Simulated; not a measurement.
# ZnGeP₂ splits light in two

ZnGeP₂ (space group I4̄2d, No. 122); a = 5.460 Å and c = 10.760 Å. The run used PBE and spin–orbit coupling, from independent transitions between the bands, on a mesh of 6 × 6 × 6 k-points.

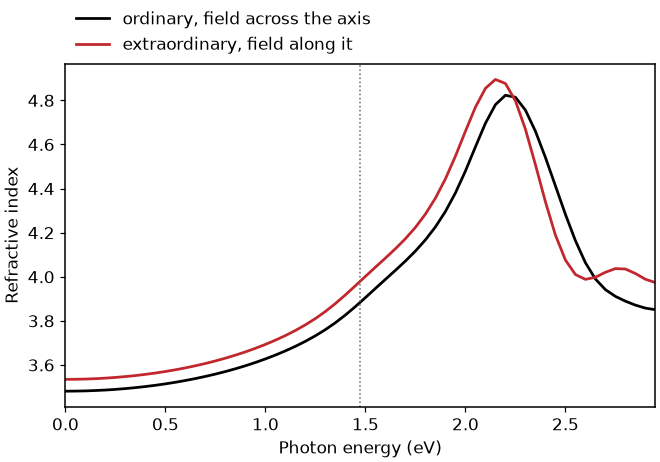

```
photon energy (eV)  ordinary  extraordinary  difference
                 0     3.481          3.535       0.054
                 1     3.627          3.693       0.066
```

In this calculation the crystal is optically positive below the gap: light polarised along the optic axis sees the higher index, and the difference far below the gap is 0.054. At 1.4 eV, just below the smallest vertical gap on the mesh of 1.47 eV, it is 0.091. The dotted line marks that gap. The run leaves out local fields, which act differently on the two directions, so the difference may come out otherwise with them.

Weak waves in the curves can still stem from the k-mesh. Excitons, which would raise the index near the gap, are left out. Since PBE tends to underestimate gaps, a measured index is probably lower.

Cost of the run (SCF and optical response, PBE, spin-orbit, ZnGeP2, 8 atoms, k-mesh 6×6×6, cutoff 420 eV, dense mesh 6×6×6): 18 min of wall time on 4 threads of Arm Neoverse V1, shared host.
